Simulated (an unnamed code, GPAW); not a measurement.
# MgAg2S2 (model structure): what the settings do to the optical spectrum, part 2 of 2

How far do the settings move the optical read-outs of MgAg2S2 (model structure)? The structure is a model built here, which may or may not match a known phase. It was built so: All Ca replaced by Mg and Cu replaced by Ag in the P-3m1 structure of CaCu2S2. The cell is first relaxed with the unnamed code.

GPAW 26.7.0; DFT, LDA, plane-wave PAW (GPAW data sets), scalar-relativistic, RPA, optical limit.

So far. Step 3 (Ground state): The gap, 0.14 eV, is so small that the occupations stay smeared, and the carriers that the smearing makes get a Drude term. Step 7 (Carrier damping, 0.4 eV): The most distinct maxima of the Im ε (base run) lie at 2.90, 3.94, 4.84, 5.17 and 6.28 eV, the highest at 4.84 eV.

### 8. Another setting tried

In this try the input is made faulty on purpose, to show what that does.

Contents of df.py:

```python
from gpaw.response.df import DielectricFunction

df = DielectricFunction('full.gpw', frequencies={'type': 'nonlinear', 'domega0': 0.03, 'omega2': 8},
                        ecut=80,
                        eta=0.05,
                        nbands=29,
                        rate=0.05,
                        txt='df.txt')
for direction in ['x']:
    df.get_dielectric_function(xc='RPA', direction=direction, filename=f'df_{direction}.csv')
```

Command:

```
$ OMP_NUM_THREADS=1 python df.py
```

Numbers of over 12 decimals in the logs are rounded to 6 here.

Log:

```text
Using integrator: PointIntegrator
NonLinearFrequencyDescriptor(from 0.000 to 78.754 eV, 518 points)
Nonperiodic BCs:  [False False False]
Using integrator: PointIntegrator
NonLinearFrequencyDescriptor(from 0.000 to 78.754 eV, 518 points)
Nonperiodic BCs:  [False False False]
Using integrator: PointIntegrator

Calculating chi0 body with:
    Ground state adapter containing:
    Number of spins: 1
    Number of kpoints: 864
    Number of irreducible kpoints: 242
    Number of completely occupied states: 25
    Number of partially occupied states: 29

    Linear response parametrization:
    q_c: [0.0, 0.0, 0.0]
    Number of frequency points: 518
    Planewave cutoff: 80.0
    Number of bands: 29
    Number of planewaves: 135
    Broadening (eta): 0.05

Integrating chi0 body.

Symmetries of q_c:
    Direct symmetries (Uq -> q): 4
    Indirect symmetries (TUq -> q): 0
In total 4 allowed symmetries.

242 groups of equivalent kpoints. 71.990741% reduction.

Integral kind: spectral function

Calculating chi0 optical extensions with:
    Ground state adapter containing:
    Number of spins: 1
    Number of kpoints: 864
    Number of irreducible kpoints: 242
    Number of completely occupied states: 25
    Number of partially occupied states: 29

    Linear response parametrization:
    Number of frequency points: 518
    Planewave cutoff: 80.0
    Number of bands: 29
    Number of planewaves: 135
    Broadening (eta): 0.05
Integrating chi0 head and wings.

Symmetries of q_c:
    Direct symmetries (Uq -> q): 4
    Indirect symmetries (TUq -> q): 0
In total 4 allowed symmetries.

242 groups of equivalent kpoints. 71.990741% reduction.

Integral kind: spectral function wings

Calculating drude chi0 with:
    Number of frequency points:518
    Plasma frequency decay rate: 0.05 eV

    Ground state adapter containing:
    Number of spins: 1
    Number of kpoints: 864
    Number of irreducible kpoints: 242
    Number of completely occupied states: 25
    Number of partially occupied states: 29

Symmetries of q_c:
    Direct symmetries (Uq -> q): 4
    Indirect symmetries (TUq -> q): 0
In total 4 allowed symmetries.

242 groups of equivalent kpoints. 71.990741% reduction.

Integral kind: intraband
Plasma frequency:
[[0.18-0.j 0.  +0.j 0.  +0.j]
 [0.  +0.j 0.18+0.j 0.  -0.j]
 [0.  +0.j 0.  -0.j 0.11+0.j]]
```

The run finished. A setting was moved off its sound value on purpose, so it serves as a test and not as the result.

The fault put into the input: too few bands in the response.

The base run's input doesn't have this fault.

The Im ε has structure finer than the step of the table below, so its rows give means over 1 eV, whole bins alone (the curve runs from 0.305 to 21.8 eV). Peaks (eV: height): sound run 0.4: 3.97, 2.4: 4.69, 2.9: 5.20, 3.9: 6.48, 4.8: 10.6, 5.2: 9.78, 6.3: 8.97; this run 0.4: 3.90, 2.4: 4.72, 2.7: 4.75, 2.9: 5.06, 3.2: 3.87, 3.8: 3.25, 4.2: 3.46.

The runs together. Im ε against photon energy; means over each step:

| photon energy (eV) | sound run | this run |
| --- | --- | --- |
| 1 | 1.65 | 1.58 |
| 2 | 2.52 | 2.46 |
| 3 | 4.24 | 3.66 |
| 4 | 5.63 | 2.54 |
| 5 | 8.96 | 1.53 |
| 6 | 7.60 | 0.811 |
| 7 | 6.53 | 1.58 |
| 8 | 5.22 | 0.789 |
| 9 | 3.76 | 0.0892 |
| 10 | 2.57 | 0.0106 |
| 11 | 2.07 | 0.00580 |
| 12 | 1.65 | 0.00392 |
| 13 | 1.20 | 0.00276 |
| 14 | 0.997 | 0.00340 |
| 15 | 0.818 | 0.00596 |
| 16 | 0.717 | 0.00174 |
| 17 | 0.658 | 9.9e-4 |
| 18 | 0.590 | 8.0e-4 |
| 19 | 0.582 | 6.6e-4 |
| 20 | 0.518 | 5.6e-4 |
| 21 | 0.440 | 4.7e-4 |

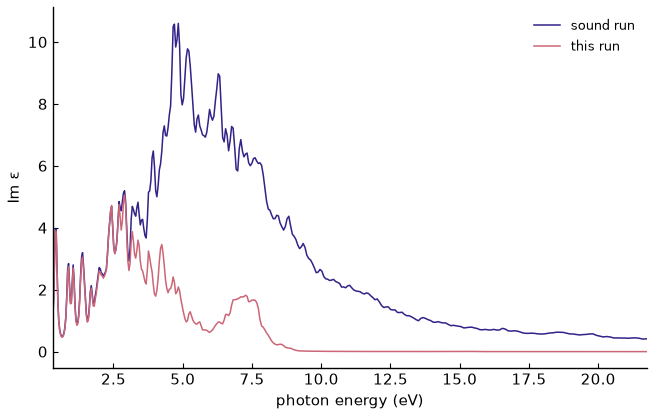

Im ε, plotted against photon energy.

### 9. Broadening, 0.5 eV

Only the lines' width or shape changes, not the transitions.

Edit df.py of step 8 so:

```diff
@@ -4,4 +4,4 @@
                         ecut=80,
-                        eta=0.05,
-                        nbands=29,
+                        eta=0.5,
+                        nbands=58,
                         rate=0.05,
```

Command:

```
$ OMP_NUM_THREADS=1 python df.py
```

Log:

```text
Using integrator: PointIntegrator
NonLinearFrequencyDescriptor(from 0.000 to 99.342 eV, 540 points)
Nonperiodic BCs:  [False False False]
Using integrator: PointIntegrator
NonLinearFrequencyDescriptor(from 0.000 to 99.342 eV, 540 points)
Nonperiodic BCs:  [False False False]
Using integrator: PointIntegrator

Calculating chi0 body with:
    Ground state adapter containing:
    Number of spins: 1
    Number of kpoints: 864
    Number of irreducible kpoints: 242
    Number of completely occupied states: 25
    Number of partially occupied states: 29

[...]
Integral kind: spectral function wings

Calculating drude chi0 with:
    Number of frequency points:540
    Plasma frequency decay rate: 0.05 eV

    Ground state adapter containing:
    Number of spins: 1
    Number of kpoints: 864
    Number of irreducible kpoints: 242
    Number of completely occupied states: 25
    Number of partially occupied states: 29

Symmetries of q_c:
    Direct symmetries (Uq -> q): 4
    Indirect symmetries (TUq -> q): 0
In total 4 allowed symmetries.

242 groups of equivalent kpoints. 71.990741% reduction.

Integral kind: intraband
Plasma frequency:
[[0.18-0.j 0.  +0.j 0.  +0.j]
 [0.  +0.j 0.18+0.j 0.  -0.j]
 [0.  +0.j 0.  -0.j 0.11+0.j]]
```

The Im ε has structure finer than the step of the table below, so its rows give means over 1 eV, whole bins alone (the curve runs from 0.305 to 21.8 eV). Peaks (eV: height): base run 0.4: 3.97, 2.4: 4.69, 2.9: 5.20, 3.9: 6.48, 4.8: 10.6, 5.2: 9.78, 6.3: 8.97; broadening, 0.5 eV 5.0: 7.28.

The runs together. Im ε against photon energy; means over each step:

| photon energy (eV) | base run | broadening, 0.5 eV |
| --- | --- | --- |
| 1 | 1.65 | 1.45 |
| 2 | 2.52 | 2.55 |
| 3 | 4.24 | 3.92 |
| 4 | 5.63 | 5.45 |
| 5 | 8.96 | 7.12 |
| 6 | 7.60 | 6.77 |
| 7 | 6.53 | 6.00 |
| 8 | 5.22 | 4.85 |
| 9 | 3.76 | 3.66 |
| 10 | 2.57 | 2.71 |
| 11 | 2.07 | 2.13 |
| 12 | 1.65 | 1.70 |
| 13 | 1.20 | 1.31 |
| 14 | 0.997 | 1.07 |
| 15 | 0.818 | 0.892 |
| 16 | 0.717 | 0.777 |
| 17 | 0.658 | 0.695 |
| 18 | 0.590 | 0.630 |
| 19 | 0.582 | 0.592 |
| 20 | 0.518 | 0.529 |
| 21 | 0.440 | 0.465 |

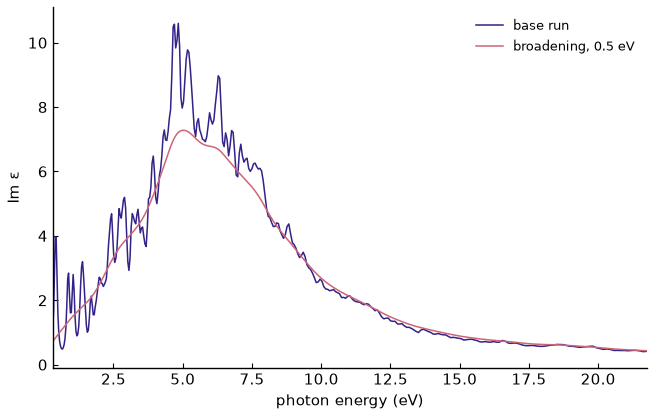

Im ε against photon energy.

### 10. What came out

What this shows: The carriers' damping of 0.05 eV is typed, not computed; it shapes the response at the lowest energies. The run has no spin polarisation; magnetic order or correlation, untested here, could change the spectrum. The curves end at 22 eV, about where the summed bands run out. The gap is so small that the smearing puts carriers across it; at a true gap they would be absent, and excitons are missing too. In this version of GPAW the matrix elements of the optical limit are incomplete, which can lower ε − 1 by up to a tenth where first-row anions or d states rule, and shift it by more in d metals. GPAW's carrier term has the form −ωp²/(ω + i·rate)², which damps like twice the rate and fails at low energy, so the curves leave the lowest energies out. In the base run the sum runs over mesh points 0.16 Å⁻¹ apart with no interpolation, so peaks are partly noise of the mesh, and the Drude plasma energy, a sum over the Fermi surface, isn't converged.

[Machine, clock and banner lines and Python warnings are left out of the logs.]

[Logs are printed without paths, hosts, clocks, repeated set-up lines and the standing remarks that a program may print on its own settings, such as how far it seeks lower states.]

[Hosts, paths, dates, database ids (printed as entryN), source tags and the programs' standing remarks are cut or masked in the printed files.]
